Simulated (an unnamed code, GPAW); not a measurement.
# MgSe (model structure) sheet: optical absorption, part 2 of 2

A sheet has no bulk dielectric constant, so the results for MgSe (model structure) are given per area. The structure is a model built here, which may or may not match a known phase. The cell is first relaxed with the unnamed code.

GPAW 26.7.0; DFT, PBE, plane-wave PAW (GPAW data sets), scalar-relativistic, RPA, optical limit.

So far: The structure; Relaxation.

**3. Ground state**

First the ground state: is it a metal or has it a gap?

This step: DFT, PBE, plane-wave PAW (GPAW data sets), scalar-relativistic, ground state (GPAW 26.7.0).

The cell differs from the one that the last finished run ended in (c 30.203 → 18.990 Å).

File gs.py:

```python
from ase import Atoms
from ase.dft.bandgap import bandgap
from gpaw import GPAW, PW, FermiDirac

atoms = Atoms(['Se', 'Se', 'Mg', 'Mg'],
              cell=[[4.521315177700, 0.000000000000, 0.000000000000],
                    [0.000000000000, 4.521315177700, 0.000000000000],
                    [0.000000000000, 0.000000000000, 18.990011600000]],
              scaled_positions=[[1.000000000000, 0.000000000000, 0.430172151800],
                                [0.500000000000, 0.500000000000, 0.569827848200],
                                [0.000000000000, 0.500000000000, 0.500000000000],
                                [0.500000000000, 1.000000000000, 0.500000000000]],
              pbc=[True, True, False])
atoms.calc = GPAW(mode=PW(400), xc='PBE', kpts={'size': (5, 5, 1), 'gamma': True},
                  occupations=FermiDirac(0.05), maxiter=150, txt='gs.txt')
print('energy (eV)', atoms.get_potential_energy())
print('Fermi level (eV)', atoms.calc.get_fermi_level())
print('valence electrons', atoms.calc.get_number_of_electrons())
print('gap (eV)', bandgap(atoms.calc, output=None)[0])
print('direct gap (eV)', bandgap(atoms.calc, direct=True, output=None)[0])
atoms.calc.write('gs.gpw')
```

Command:

```sh
OMP_NUM_THREADS=1 python gs.py
```

Numbers of over 12 decimals in the logs are rounded to 6 here.

Log:

```text
__  _  _
 | _ |_)|_||  |
 |__||  | ||/\| - 26.7.0

Versions:
  Python: 3.12.14
  ASE:    3.29.0
  Numpy:  2.5.5
  Scipy:  1.18.1
  Libxc:  7.0.0

Input parameters:
  mode=PW(ecut=400.0),
  kpts=MonkhorstPack(size=(5, 5, 1), gamma=True),
  maxiter=150,
  occupations=Occupations(name='fermi-dirac', width=0.05, fixmagmom=False),
  xc=XC(name='PBE')

Diagonalizing LCAO Hamiltonian
Converting LCAO to pw mode
    .----------.
   /|          |
  / |          |
 *  |          |
 |  |          |
 |  |          |
 |  |          |
 |  |          |
 |  |          |
 |  |          |
 |  |          |
 |  |   Se     |
 |  |          |
 | Mg          |
 |  |  Mg      |
 |  |          |
 Se |          |
 |  |          |
 |  |          |
 |  |          |
 |  |          |
 |  |          |
 |  |          |
 |  .----------.
 | /          /
 |/          /
 *----------*

Atoms  # Å, Bohr magnetons
|   | symbol |        x |        y |         z |    initial magnetic moments |
| 0 |     Se | 4.521315 | 0.000000 |  8.168974 | ( 0.0000,  0.0000,  0.0000) |
| 1 |     Se | 2.260658 | 2.260658 | 10.821037 | ( 0.0000,  0.0000,  0.0000) |
| 2 |     Mg | 0.000000 | 2.260658 |  9.495006 | ( 0.0000,  0.0000,  0.0000) |
| 3 |     Mg | 2.260658 | 4.521315 |  9.495006 | ( 0.0000,  0.0000,  0.0000) |

Unit cell  # Å
| periodic |        x |        y |         z |   lengths |    angles |
|      yes | 4.521315 | 0.000000 |  0.000000 |  4.521315 | 90.000000 |
|      yes | 0.000000 | 4.521315 |  0.000000 |  4.521315 | 90.000000 |
|       no | 0.000000 | 0.000000 | 18.990012 | 18.990012 | 90.000000 |

Number of symmetries: 8
Symmetry operations  # r_c * U_cc + t_c -> r_c
|   | kind |            matrix            |
| 0 |  E   |  1, 0, 0,  0, 1, 0,  0, 0, 1 |
| 1 |  σ   |  1, 0, 0,  0,-1, 0,  0, 0, 1 |
| 2 |  σ   |  0, 1, 0,  1, 0, 0,  0, 0, 1 |
| 3 |  C4  |  0, 1, 0, -1, 0, 0,  0, 0, 1 |
| 4 |  C4  |  0,-1, 0,  1, 0, 0,  0, 0, 1 |
| 5 |  σ   |  0,-1, 0, -1, 0, 0,  0, 0, 1 |
| 6 |  σ   | -1, 0, 0,  0, 1, 0,  0, 0, 1 |
| 7 |  C2  | -1, 0, 0,  0,-1, 0,  0, 0, 1 |

BZ-sampling:
  Number of BZ points: 25
  Number of IBZ points: 6

  Monkhorst-Pack size: [5, 5, 1]
  Monkhorst-Pack shift: [0, 0, 0]

K-points  # in reciprocal-cell coordinates
|   |                                coordinates |     weight |
| 0 | (  0.00000000,   0.00000000,   0.00000000) | 0.04000000 |
| 1 | (  0.20000000,   0.00000000,   0.00000000) | 0.16000000 |
| 2 | (  0.20000000,   0.20000000,   0.00000000) | 0.16000000 |
| 3 | (  0.40000000,   0.00000000,   0.00000000) | 0.16000000 |
| 4 | (  0.40000000,   0.20000000,   0.00000000) | 0.32000000 |
| 5 | (  0.40000000,   0.40000000,   0.00000000) | 0.16000000 |

Plane wave coefficients: 7087
Cutoff: 400.0 eV

Spin-components: 1 (collinear spins)
Bands:           24
Projectors:      20
Spin-degeneracy: 2
Datatype:        complex128

Parallelization:
  kpt:    1
  domain: 1
  band:   1

Density:
  Valence electrons: 32.0
  Components: 1
  Grid points: [21 21 90]
  Charge: 0.0  # |e|

Potential:
  Grid points: [21 21 90]

species:
  Se:
    name:    Selenium
    id:
    Z:       34.0
    valence: 6
    core:    28
    charge:  0.0  # [|e|]
    compensation charges:
      type: gauss
      rc: 0.27  # [Å]
      lmax: 2
    cutoffs:
      filter: 1.77  # [Å]
      core: 2.67  # [Å]
    projectors
    | kind |    occ | energy [eV] | rcut [Å] |
    |   4s |  2.000 |     -17.277 |    0.847 |
    |   4p |  4.000 |      -6.512 |    1.005 |
    |    s |        |       9.935 |    0.847 |
    |    p |        |      20.699 |    1.005 |
    |    d |        |       0.000 |    0.847 |

    Using partial waves for Se as LCAO basis

  Mg:
    name:    Magnesium
    id:
    Z:       12.0
    valence: 10
    core:    2
    charge:  0.0  # [|e|]
    compensation charges:
      type: gauss
      rc: 0.33  # [Å]
      lmax: 2
    cutoffs:
      filter: 1.86  # [Å]
      core: 0.54  # [Å]
    projectors
    | kind |    occ | energy [eV] | rcut [Å] |
    |   2s |  2.000 |     -79.840 |    1.090 |
    |   3s |  2.000 |      -4.705 |    1.090 |
    |   2p |  6.000 |     -46.613 |    1.085 |
    |   3p |  0.000 |      -1.330 |    1.085 |
    |    d |        |       0.000 |    1.037 |

    Using partial waves for Mg as LCAO basis

Reference energy: -143106.354038  # eV

eigensolver:
  PPCG
  Converge bands: occupied
  niter=2

density mixing:
  MSR1-Mixer
  Pratt-step length: 0.05
  Maximum mixing coefficient: 0.75
  Old densities: 10
  SVD Regularization: 0.005
  Good broyden scale: 1.0
  Trust region scale: 1.0
  Backstep threshold: 4.0
  History deletion threshold: 6.0
  Fourier metric: weight=20.0, sigma=0.015

occupation numbers:
  Fermi-Dirac:
    width: 0.0500  # eV

poisson solver:
  ecut: 3200.0  # eV

xc functional:
  name: PBE with 2 nearest neighbor stencil

convergence criteria:
- Maximum [total energy] change in last 3 cyles: 0.0005 eV / valence electron
- Maximum integral of absolute [dens]ity change: 0.0001 electrons / valence electron
- Maximum integral of absolute [eigenst]ate change: 4e-08 eV^2 / valence electron
maximum number of iterations: 150

SCF iterations
|iter     |      energy | eigst |  dens |
|iter:   1||  -15.092682 | -0.18 |       |
|iter:   2||  -14.994837 | -1.09 | -1.12 |
|iter:   3||  -14.598447 | -1.11 | -1.16 |
|iter:   4||  -14.573025 | -1.38 | -1.69 |
|iter:   5||  -14.570858 | -2.54 | -2.08 |
|iter:   6||  -14.571899c| -3.09 | -2.40 |
|iter:   7||  -14.571935c| -3.57 | -3.32 |
|iter:   8||  -14.571950c| -3.92 | -3.71 |
|iter:   9||  -14.571954c| -4.28 | -4.55c|
|iter:  10||  -14.571956c| -4.61 | -4.72c|
|iter:  11||  -14.571957c| -4.95 | -5.15c|
|iter:  12||  -14.571957c| -5.35 | -5.68c|
|iter:  13||  -14.571957c| -5.77 | -5.90c|
|iter:  14||  -14.571957c| -6.29 | -6.25c|
|iter:  15||  -14.571957c| -6.73 | -6.49c|
|iter:  16||  -14.571957c| -7.09 | -6.49c|
|iter:  17||  -14.571957c| -7.43c| -6.49c|

Converged in 17 steps
Energy contributions relative to reference atoms: (reference = -143106.354038)

Energy contributions:
  Kinetic:          16.991112
  Coulomb:         -14.997534
  Zero:             -0.214123
  External:          0.000000
  Xc:              -16.351412
  Entropy:          -0.000000
  Spinorbit:         0.000000
  ----------------------------
  Free energy:     -14.571957
  Extrapolated:    -14.571957

dipole moment: (-23.132394, -23.132394, 0.000142)  # |e|*Ang

Fermi level: -2.820
Eigenvalues  # (at kpt = [0.000, 0.000, 0.000])
| band index |      eig [eV] | occ [0-2] |
|          0 |       -78.869 |     2.000 |
|        ... |               |           |
|          8 |       -15.610 |     2.000 |
|          9 |       -14.975 |     2.000 |
|         10 |        -6.163 |     2.000 |
|         11 |        -5.755 |     2.000 |
|         12 |        -5.755 |     2.000 |
|         13 |        -4.621 |     2.000 |
|         14 |        -4.503 |     2.000 |
|         15 |        -4.503 |     2.000 |
|         16 |        -0.875 |     0.000 |
|         17 |        -0.197 |     0.000 |
|         18 |        -0.126 |     0.000 |
|         19 |         1.897 |     0.000 |
|         20 |         2.057 |     0.000 |
|         21 |         2.294 |     0.000 |
|         22 |         2.988 |     0.000 |
|         23 |         3.323 |     0.000 |

Gap: 3.356 eV
Transition (v -> c):
  (s=0, k=2, n=15, [0.20, 0.20, 0.00]) -> (s=0, k=0, n=16, [0.00, 0.00, 0.00])
Direct/indirect transitions are different
Direct gap: 3.628 eV
Transition at: (s=0, k=0, n=15, [0.00, 0.00, 0.00])
vacuum-level: 2.318  # V

--- standard output ---
energy (eV) -14.571957
Fermi level (eV) -2.819948
valence electrons 32.0
gap (eV) 3.355818
direct gap (eV) 3.628079
```

This step gave:

| Property | Result |
| --- | --- |
| energy | -14.57 eV |
| Fermi energy | -2.820 eV |
| gap on the k-mesh | 3.356 eV |
| direct gap on the mesh | 3.628 eV |
| electrons | 32 |

There is a gap, 3.36 eV on this mesh (points off the mesh can give less), so no carriers' term is needed.

**4. Bands for the response**

The response needs many more empty bands than the density does.

This step: DFT, PBE, plane-wave PAW (GPAW data sets), scalar-relativistic, bands at fixed density (GPAW 26.7.0).

File nscf.py:

```python
from ase.dft.bandgap import bandgap
from gpaw import GPAW, FermiDirac

calc = GPAW('gs.gpw').fixed_density(kpts={'size': (14, 14, 1), 'gamma': True}, nbands=79, convergence={'bands': 73},
                                    occupations=FermiDirac(0.001), txt='nscf.txt')
print('gap (eV)', bandgap(calc, output=None)[0])
print('direct gap (eV)', bandgap(calc, direct=True, output=None)[0])
print('top band over the Fermi level (eV)', min(calc.get_eigenvalues(kpt=k)[72] for k in range(len(calc.get_ibz_k_points()))) - calc.get_fermi_level())
calc.write('full.gpw', mode='all')
```

Command:

```sh
OMP_NUM_THREADS=1 python nscf.py
```

Log:

```text
Diagonalizing LCAO Hamiltonian
Converting LCAO to pw mode
convergence criteria:
- Maximum integral of absolute [eigenst]ate change: 4e-08 eV^2 / valence electron
maximum number of iterations: 150

SCF iterations
|iter     |      energy | eigst |  dens |
|iter:   1||             | +3.57 |       |
|iter:   2||             | +2.41 |       |
|iter:   3||             | +1.60 |       |
|iter:   4||             | +0.78 |       |
|iter:   5||             | +0.31 |       |
|iter:   6||             | -0.19 |       |
|iter:   7||             | -0.50 |       |
|iter:   8||             | -0.97 |       |
|iter:   9||             | -1.32 |       |
|iter:  10||             | -1.82 |       |
|iter:  11||             | -2.19 |       |
|iter:  12||             | -2.71 |       |
|iter:  13||             | -3.11 |       |
|iter:  14||             | -3.65 |       |
|iter:  15||             | -4.07 |       |
|iter:  16||             | -4.60 |       |
|iter:  17||             | -5.01 |       |
|iter:  18||             | -5.53 |       |
|iter:  19||             | -5.93 |       |
|iter:  20||             | -6.44 |       |
|iter:  21||             | -6.76 |       |
|iter:  22||             | -7.07 |       |
|iter:  23||             | -7.30 |       |
|iter:  24||             | -7.58c|       |
SCF steps: 24
  __  _  _
 | _ |_)|_||  |
 |__||  | ||/\| - 26.7.0

Versions:
  Python: 3.12.14
  ASE:    3.29.0
  Numpy:  2.5.5
  Scipy:  1.18.1
  Libxc:  7.0.0

Input parameters:
  mode=PW(ecut=400.0),
  convergence={'bands': 73},
  gpts=array([21, 21, 90]),
  kpts=MonkhorstPack(size=(14, 14, 1), gamma=True),
  maxiter=150,
  nbands=79,
  occupations=Occupations(name='fermi-dirac', width=0.001, fixmagmom=False),
  parallel={},
  xc=XC(name='PBE')

--- standard output ---
gap (eV) 3.348659
direct gap (eV) 3.628079
top band over the Fermi level (eV) 17.202075
```

This step gave:

```
gap on the k-mesh : 3.349 eV
```

**5. Dielectric function, RPA**

Transitions between filled and empty bands, summed over the zone, give the optical response, so mesh, band count and broadening shape it.

The induced potential is part of this response.

This step: DFT, PBE, plane-wave PAW (GPAW data sets), scalar-relativistic, RPA, optical limit (GPAW 26.7.0).

File df.py:

```python
from gpaw.response.df import DielectricFunction

df = DielectricFunction('full.gpw', frequencies={'type': 'nonlinear', 'domega0': 0.03, 'omega2': 8},
                        ecut=80,
                        eta=0.1,
                        nbands=73,
                        truncation='2D',
                        txt='df.txt')
for direction in ['x', 'z']:
    df.get_polarizability(xc='RPA', direction=direction, filename=f'df_{direction}.csv')
```

Command:

```sh
OMP_NUM_THREADS=1 python df.py
```

Log:

```text
Using integrator: PointIntegrator
NonLinearFrequencyDescriptor(from 0.000 to 96.040 eV, 537 points)
Nonperiodic BCs:  [False False  True]
Using integrator: PointIntegrator
NonLinearFrequencyDescriptor(from 0.000 to 96.040 eV, 537 points)
Nonperiodic BCs:  [False False  True]

Calculating chi0 body with:
    Ground state adapter containing:
    Number of spins: 1
    Number of kpoints: 196
    Number of irreducible kpoints: 36
    Number of completely occupied states: 16
    Number of partially occupied states: 16

    Linear response parametrization:
    q_c: [0.0, 0.0, 0.0]
    Number of frequency points: 537
    Planewave cutoff: 80.0
    Number of bands: 73
    Number of planewaves: 655
    Broadening (eta): 0.1

Integrating chi0 body.

Symmetries of q_c:
    Direct symmetries (Uq -> q): 8
    Indirect symmetries (TUq -> q): 8
In total 16 allowed symmetries.

36 groups of equivalent kpoints. 81.632653% reduction.

Integral kind: spectral function

Calculating chi0 optical extensions with:
    Ground state adapter containing:
    Number of spins: 1
    Number of kpoints: 196
    Number of irreducible kpoints: 36
    Number of completely occupied states: 16
    Number of partially occupied states: 16

    Linear response parametrization:
    Number of frequency points: 537
    Planewave cutoff: 80.0
    Number of bands: 73
    Number of planewaves: 655
    Broadening (eta): 0.1
Integrating chi0 head and wings.

Symmetries of q_c:
    Direct symmetries (Uq -> q): 8
    Indirect symmetries (TUq -> q): 8
In total 16 allowed symmetries.

36 groups of equivalent kpoints. 81.632653% reduction.

Integral kind: spectral function wings
```

Numbers from this step:

* static polarisability along x: 1.319 Å
* strongest absorbance peak: 5.586 eV
* peak absorbance: 12.36 %

The absorbance of the free sheet, E ∥ x has structure finer than the step of the table below, so its rows give means over 1 eV, whole bins alone (the curve runs from 0 to 15.0 eV). Peaks (eV: height): 5.6: 12.3, 8.0: 11.5.

Values under the direct gap are tails of Lorentzian lines. The absorbance of the free sheet, E ∥ x by photon energy; means over each step:

```tsv
photon energy (eV)	absorbance of the free sheet, E ∥ x (%)
1	0.00559
2	0.0278
3	0.149
4	2.22
5	6.12
6	9.43
7	8.44
8	10.4
9	5.41
10	2.87
11	2.31
12	2.09
13	2.24
14	2.02
```

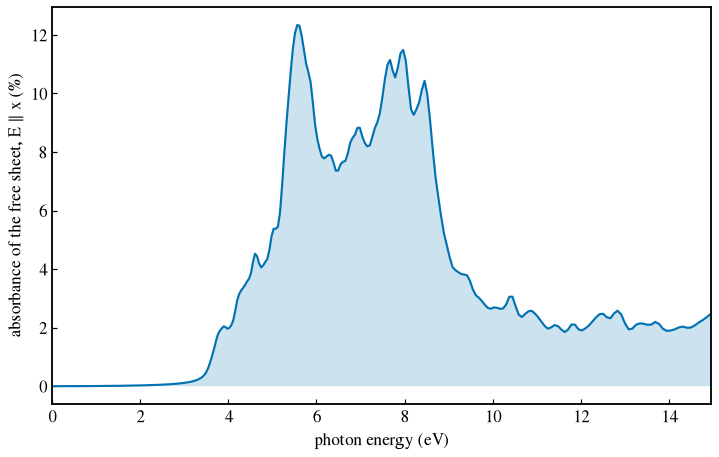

Absorbance of the free sheet, E ∥ x against photon energy.

The Im polarisability per area has structure finer than the step of the table below, so its rows give means over 1 eV, whole bins alone (the curve runs from 0 to 15.0 eV). Peaks (eV: height): E ∥ x 5.6: 3.99, 7.7: 2.58; E ∥ z 13.9: 0.722.

Values under the direct gap are tails of Lorentzian lines. Table of Im polarisability per area by photon energy; means over each step:

```tsv
photon energy (eV)	E ∥ x (Å)	E ∥ z (Å)
1	0.00800	4.3e-4
2	0.0211	9.7e-4
3	0.0746	0.00221
4	0.873	0.0193
5	2.04	0.0424
6	2.78	0.0359
7	2.07	0.0944
8	2.30	0.0853
9	1.02	0.0908
10	0.465	0.162
11	0.339	0.272
12	0.279	0.389
13	0.278	0.529
14	0.231	0.657
```

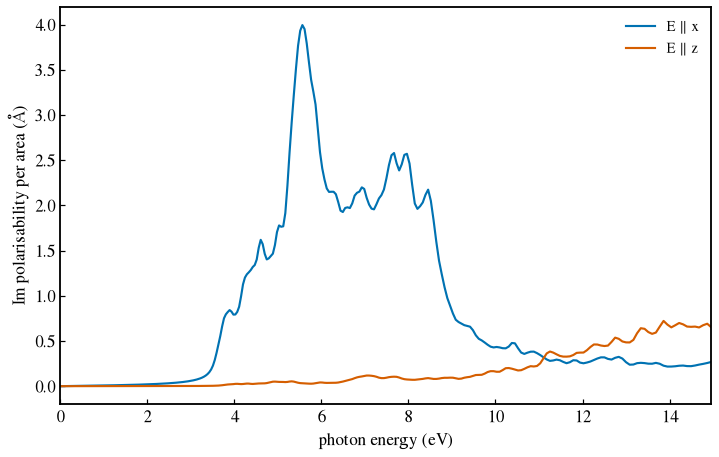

Im polarisability per area against photon energy.

Table of Re polarisability per area by photon energy:

```tsv
photon energy (eV)	E ∥ x (Å)	E ∥ z (Å)
0	1.32	0.309
1	1.36	0.311
2	1.49	0.318
3	1.83	0.331
4	2.31	0.356
5	2.47	0.357
6	-0.156	0.377
7	0.0378	0.402
8	-0.883	0.381
9	-1.41	0.435
10	-0.789	0.499
11	-0.619	0.608
12	-0.412	0.543
13	-0.408	0.463
14	-0.303	0.311
```

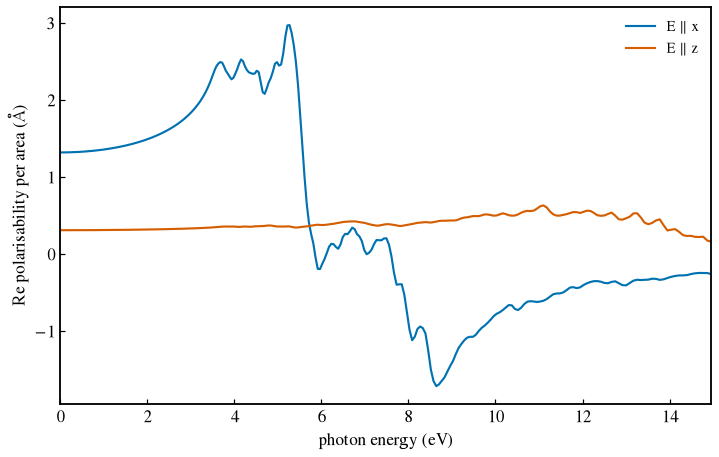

Re polarisability per area, plotted against photon energy.

**6. Summary of results**

```json
{
  "static polarisability along x": "1.32 Å",
  "strongest absorbance peak": "5.59 eV",
  "peak absorbance": "12.4 %"
}
```

At this level (PBE, RPA) the MgSe sheet has a static in-plane polarisability of 1.32 Å and absorbs 0.0 % of green light at normal incidence. In the base run the highest peak of the absorbance is 12.4 % of normally incident light, at 5.59 eV (E ∥ x, up to 15 eV). On the mesh the gap is 3.35 eV and the least direct gap 3.63 eV, so on this mesh the band edges lie at different points. Excitons and phonon-assisted transitions are missing; PBE gaps are as a rule too small, which pulls the onset down and the polarisability up. The sum runs over mesh points, so small or evenly spaced maxima can still be ripples of the mesh. GPAW gives the polarisability directly, with the Coulomb interaction cut off across the sheet. Besides steps told in other documents, this task had 1 step that the program refused or didn't finish; those not told in a step above aren't shown.

[Machine, clock and banner lines and Python warnings are left out of the logs.]

[Logs are printed without paths, hosts, clocks, repeated set-up lines and the standing remarks that a program may print on its own settings, such as how far it seeks lower states.]

[Hosts, paths, dates, database ids (printed as entryN), source tags and the programs' standing remarks are cut or masked in the printed files.]
